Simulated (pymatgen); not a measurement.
# NaBH₄: X-ray and neutron lines compared

NaBH₄, orthorhombic, space group Pnma (No. 62), a = 8.150 Å, b = 4.401 Å and c = 6.036 Å (computed by DFT). Both patterns were computed from this one structure by kinematic theory, for Cu Kα₁ radiation (1.5406 Å) and neutrons of 2.0775 Å (nuclear scattering alone). The axis d doesn’t depend on the wavelength, so lines of the same planes stand at the same place.

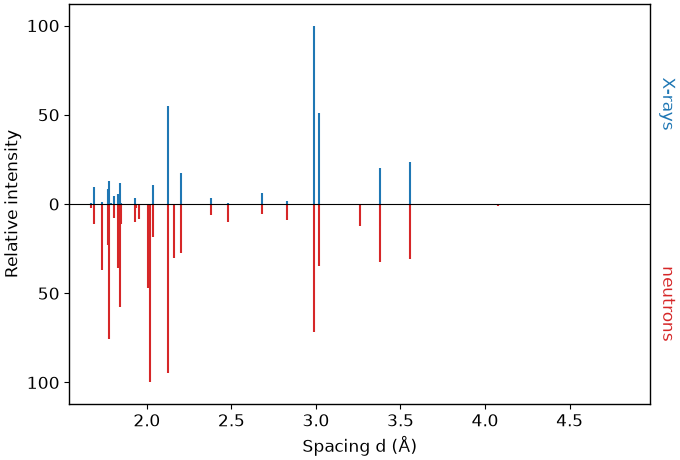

In the range that both cover, (210) (d = 2.990 Å) is the strongest line with X-rays and (302) (d = 2.019 Å) with neutrons. (022) goes from 13 % with X-rays to 75 % with neutrons. (210) goes from 100 % with X-rays to 72 % with neutrons. X-rays scatter from electrons, so Na with 11 of them outweighs H with 1, and the atoms' scattering falls off towards small d. Neutrons scatter from nuclei, without such a fall-off, and with scattering lengths that have nothing to do with the number of electrons: 3.6 fm for Na, 5.3 fm for B and −3.7 fm for H. The negative sign of H means a phase opposite to that of the other nuclei. The X-ray pattern was computed with B factors of 2.2 to 2.5 Å², the neutron pattern with the atoms at rest. Both patterns are scaled to their strongest line in the range shown; lines under about 0.5 % are missing. Whether NaBH₄ takes this structure at room conditions isn't tested here.

Run times and hardware (pymatgen, NaBH4), all on 1 thread of Arm Neoverse V2, shared host:

| run | wall time |
| --- | --- |
| X-ray powder pattern | 1.1 s |
| neutron powder pattern | 1.1 s |
